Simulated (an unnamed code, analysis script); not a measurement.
# Does Ni₃Sn₂S₂ want to be a ferromagnet?

Ni₃Sn₂S₂, trigonal, space group R3̄m (No. 166); a = 5.459 Å and c = 13.169 Å. The total spin moment was held at a series of values (the cell holds 7 atoms), computed with PBEsol in the unnamed code (a plane-wave cutoff of 420 eV and 9 × 9 × 9 k-points). The second plot shows the slope dE/dM, which is the magnetic field needed to hold each moment. Energies count from the state without a moment.

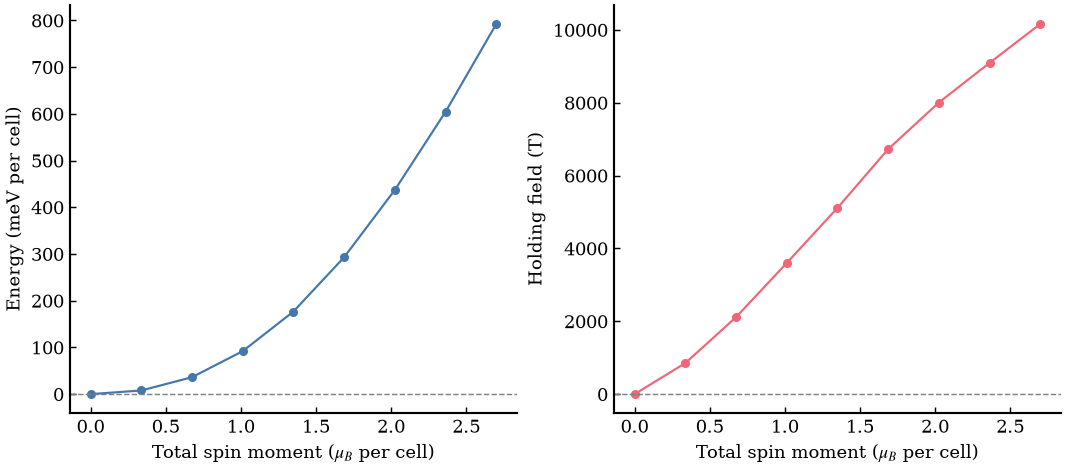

Any uniform moment costs energy: at this level the crystal isn't a ferromagnet. A moment of 0.34 μB per cell costs 7.9 meV and takes a field of about 850 T to hold. Antiferromagnetic orders need runs of their own, so this doesn't tell whether one of them lies lower.

Wall times in the study that this comes from, which may hold more runs than are used here (unnamed code, SCF, Ni3Sn2S2, 7 atoms, k-mesh 9×9×9, cutoff 420 eV), on shared hosts:

| level | hardware | runs | wall time |
| --- | --- | --- | --- |
| PBEsol, spin-polarised | 4 threads of Arm Neoverse V2 | 1 | 21 s |
| PBEsol | 2 threads of Arm Neoverse V2 | 2 | 16 s each |
| PBEsol, spin-polarised | 2 threads of Arm Neoverse V2 | 12 | 32 s to 1.7 min each |
